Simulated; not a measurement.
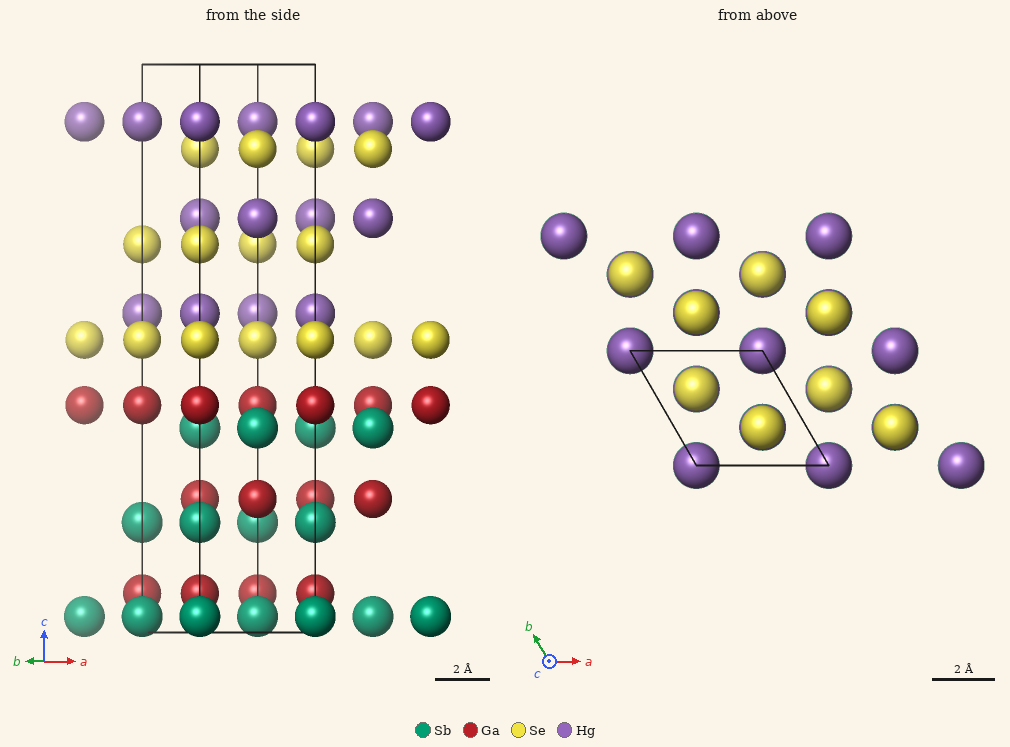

A spheres-only picture of a periodic stack of two materials, seen from the side and from above; the box is the simulation cell in a reduced setting, and 2×2 cells are drawn in the plane (a layer on the cell's face shows at both ends).

### Identify both sides of the interface and their planes.

GaSb (1 1 1) (F-43m, 6 atoms) and HgSe (1 1 1) (F-43m, 6 atoms).

### Give the in-plane cell and the period of the stack.

The in-plane vectors are 4.32 and 4.32 Å long, those of GaSb, to which HgSe is strained; the stack repeats after 21.3 Å.

The atoms and the stacking vector were relaxed with the program, DFT PBEsol, scalar-relativistic, plane waves, PAW, the in-plane cell held. The two parents, named as they started, are listed structures, not always the stable forms, and thin layers can change their stacking on relaxation.

The PBEsol cell relaxation behind this (12 atoms in its input) needed 16 min on 2 threads of Arm Neoverse V2, with a peak memory of 1.7 GiB. The host was shared, so the time is rough. The program was a development build.
